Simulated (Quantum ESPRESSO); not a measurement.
# How uniaxial strain moves the moments of CrTe, part 2 of 2

Wanted: the trend of the moments of CrTe with uniaxial strain.

Quantum ESPRESSO 7.5; LDA with U = 2.8 eV on Cr d (ortho-atomic projectors); plane waves with GBRV 1.5 LDA potentials, no spin-orbit coupling.

So far, absolute magnetization (μB): step 2 (factor along z 0.94, ferro ++) 8.45; step 3 (antiferromagnetic, Kohn–Sham states 28, start moments [3.0 …) 7.96.

## Step 5: Factor along z 1.06, ferro ++

Input file pw.in:

```
&CONTROL
  calculation = 'scf'
  prefix = 'pwscf'
  outdir = './tmp'
  pseudo_dir = './pseudo'
  disk_io = 'nowf'
  tprnfor = .true.
  tstress = .true.
/
&SYSTEM
  ibrav = 0
  nat = 4
  ntyp = 2
  ecutwfc = 40
  ecutrho = 280
  nbnd = 31
  occupations = 'smearing'
  smearing = 'fd'
  degauss = 0.00367493
  nspin = 2
  starting_magnetization(1) = 0.2143
  starting_magnetization(2) = 0
/
&ELECTRONS
  conv_thr = 8d-09
  electron_maxstep = 150
  mixing_beta = 0.3
/
ATOMIC_SPECIES
Cr     51.9961 cr_lda_v1.5.uspp.F.UPF
Te    127.6000 te_lda_v1.uspp.F.UPF
CELL_PARAMETERS bohr
   7.5229997021    0.0000000000    0.0000000000
  -3.7614998511    6.5151088548    0.0000000000
   0.0000000000    0.0000000000   12.4413142977
ATOMIC_POSITIONS crystal
Cr      0.0000000000    0.0000000000    0.0000000000
Cr      0.0000000000    0.0000000000    0.5000000000
Te      0.3333333333    0.6666666667    0.2500000000
Te      0.6666666667    0.3333333333    0.7500000000
K_POINTS automatic
6 6 6 0 0 0
HUBBARD {ortho-atomic}
U Cr-3d 2.8000
```

Command:

```
OMP_NUM_THREADS=1 mpirun -n 2 pw.x -nk 2 -in pw.in > pw.out
```

The log of the run:

```text
     [... lines left out ...]
Program PWSCF v.7.5 starts
     [... lines left out ...]
     number of atoms/cell      =            4
     [... lines left out ...]
     number of electrons       =        40.00
     number of Kohn-Sham states=           31
     kinetic-energy cutoff     =      40.0000  Ry
     charge density cutoff     =     280.0000  Ry
     scf convergence threshold =      8.0E-09
     [... lines left out ...]
     24 Sym. Ops., with inversion, found (12 have fractional translation)
     [... lines left out ...]
     number of k points=    28  Fermi-Dirac smearing, width (Ry)=  0.0037
     [... lines left out ...]
     iteration # 12     ecut=    40.00 Ry     beta= 0.30
     [... lines left out ...]
     Magnetic moment per site  (integrated on atomic sphere of radius R)
     atom   1 (R=0.293)  charge= 12.6610  magn=  3.8450
     atom   2 (R=0.293)  charge= 12.6610  magn=  3.8450
     atom   3 (R=0.293)  charge=  3.5793  magn= -0.1586
     atom   4 (R=0.293)  charge=  3.5793  magn= -0.1586
     [... lines left out ...]
     Tr[ns(  1)] (up, down, total) =   4.40114  0.25123  4.65236
     [... lines left out ...]
     Tr[ns(  2)] (up, down, total) =   4.40114  0.25123  4.65236
     [... lines left out ...]
     the Fermi energy is     9.8738 ev
!    total energy              =    -403.80892844 Ry
     estimated scf accuracy    <          2.1E-10 Ry
     smearing contrib. (-TS)   =      -0.00105846 Ry
     [... lines left out ...]
     total magnetization       =     8.00 Bohr mag/cell
     absolute magnetization    =     8.78 Bohr mag/cell
     convergence has been achieved in  12 iterations
     [... lines left out ...]
     Total force =     0.000000     Total SCF correction =     0.000000
     [... lines left out ...]
          total   stress  (Ry/bohr**3)                   (kbar)     P=        4.80
     [... lines left out ...]
```

Wall time 48 s (2 MPI ranks of Arm Neoverse V2, shared host); peak memory 0.31 GiB; 96 s of CPU time.

This step gave:

```
smearing term TS       : 0.01440 eV
pressure               : 0.4799 GPa
magnetization          : 8 μB
absolute magnetization : 8.784 μB
final state            : ferromagnetic
largest moment         : 3.845 μB
```

## Step 6: What a mistake does

One input was spoiled on purpose, to see how the program answers.

pw.in, as its differences from that of step 5:

```diff
@@ -11,3 +11,3 @@
   ibrav = 0
-  nat = 4
+  nat = 5
   ntyp = 2
@@ -25,3 +25,3 @@
   conv_thr = 8d-09
-  electron_maxstep = 150
+  electron_maxstep = 75
   mixing_beta = 0.3
@@ -31,6 +31,6 @@
 Te    127.6000 te_lda_v1.uspp.F.UPF
-CELL_PARAMETERS bohr
-   7.5229997021    0.0000000000    0.0000000000
-  -3.7614998511    6.5151088548    0.0000000000
-   0.0000000000    0.0000000000   12.4413142977
+CELL_PARAMETERS angstrom
+   3.9810000000    0.0000000000    0.0000000000
+  -1.9905000000    3.4476471325    0.0000000000
+   0.0000000000    0.0000000000    6.2110000000
 ATOMIC_POSITIONS crystal
```

The log of the run:

```text
     [... lines left out ...]
Program PWSCF v.7.5 starts
     Error in routine read_cards (5):
     wrong number of columns in ATOMIC_POSITIONS
 %%%%%%%%%%%%%%%%%%%%%%%%%%%%%%%%%%%%%%%%%%%%%%%%%%%%%%%%%%%%%%%%%%%%%%%%%%%%%%
     stopping ...
```

It took 0.51 s on 2 MPI ranks; peak memory 0.05 GiB.

The input was rejected at the start.

The program's message: “read_cards (5): wrong number of columns in ATOMIC_POSITIONS”

The fault put into the input: a wrong number of atoms.

## Step 7: The series

The runs not shown differ from these in the moved quantity alone.

States, by row:

| c axis | ferro ++ | antiferro +- | no spin polarisation |
| --- | --- | --- | --- |
| 0.94 | ferromagnetic | antiferromagnetic | non-magnetic |
| 0.97 | ferromagnetic | antiferromagnetic | non-magnetic |
| 1 | ferromagnetic | antiferromagnetic | non-magnetic |
| 1.03 | ferromagnetic | antiferromagnetic | non-magnetic |
| 1.06 | ferromagnetic | antiferromagnetic | non-magnetic |

Table of largest site moment by c axis:

| c axis (factor) | ferro ++ (μB) | antiferro +- (μB) |
| --- | --- | --- |
| 0.9400 | 3.69 | 3.57 |
| 0.9700 | 3.74 | 3.62 |
| 1.0000 | 3.79 | 3.68 |
| 1.0300 | 3.82 | 3.73 |
| 1.0600 | 3.84 | 3.77 |

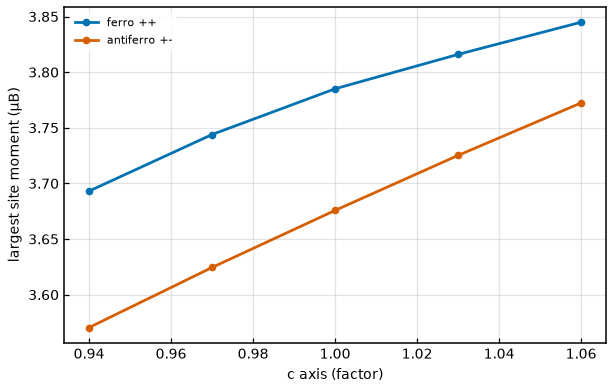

Largest site moment, plotted against c axis.

The energy less that of the parallel start by c axis; values in meV a seeded atom:

| c axis (factor) | antiferro +- | no spin polarisation |
| --- | --- | --- |
| 0.9400 | 133 | 2196 |
| 0.9700 | 163 | 2322 |
| 1.0000 | 187 | 2434 |
| 1.0300 | 206 | 2541 |
| 1.0600 | 218 | 2644 |

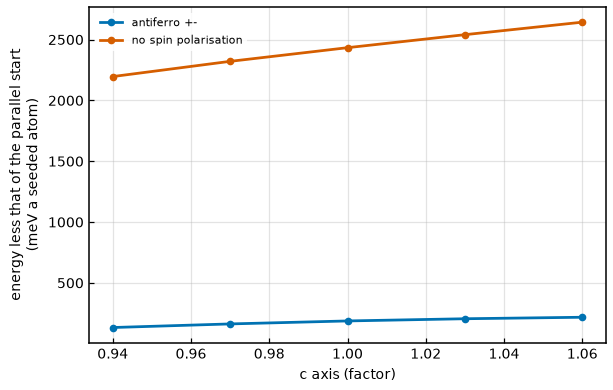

Energy less that of the parallel start against c axis.

Table of energy over the lowest by c axis; values in meV an atom:

| c axis (factor) | ferro ++ | antiferro +- | no spin polarisation |
| --- | --- | --- | --- |
| 0.9400 | 82.5 | 149 | 1181 |
| 0.9700 | 39.4 | 121 | 1200 |
| 1.0000 | 12.3 | 106 | 1229 |
| 1.0300 | 0 | 103 | 1270 |
| 1.0600 | 0.943 | 110 | 1323 |

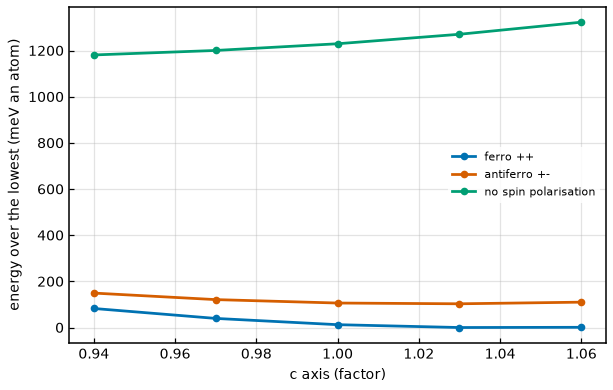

Energy over the lowest, plotted against c axis.

## Step 8: Summary of results

* moment, parallel start: 3.69 to 3.84 μB
* states met from these starts: antiferromagnetic and ferromagnetic

What this shows: The moment of the parallel start goes from 3.69 μB at 0.94 to 3.84 μB at 1.06. The net moment of the cell goes from 7.85 to 8 μB. The radius of the spheres follows the nearest distance, so part of the change of the site moments is the spheres'. The largest moment of the start antiferro +- lies between 3.57 and 3.77 μB. The start antiferro +- lies over the parallel one at every finished point, by 133 to 218 meV a seeded atom. Degenerate orbitals of a corrected shell are partly filled. Whether a state of lower symmetry lies under this one was not tested; under a U it often does.

[Logs and program files are shortened in this print: banners, set-up blocks, solver, clock and traceback lines can be left out without a mark of their own.]

[Logs are printed without paths, hosts, clocks, repeated set-up lines and the standing remarks that a program may print on its own settings, such as how far it seeks lower states.]

[Hosts, paths, dates, database ids (printed as entryN), source tags and the programs' standing remarks are cut or masked in the printed files.]

[Where a cell is said to come from a database of computed structures, the database is the Materials Project.]
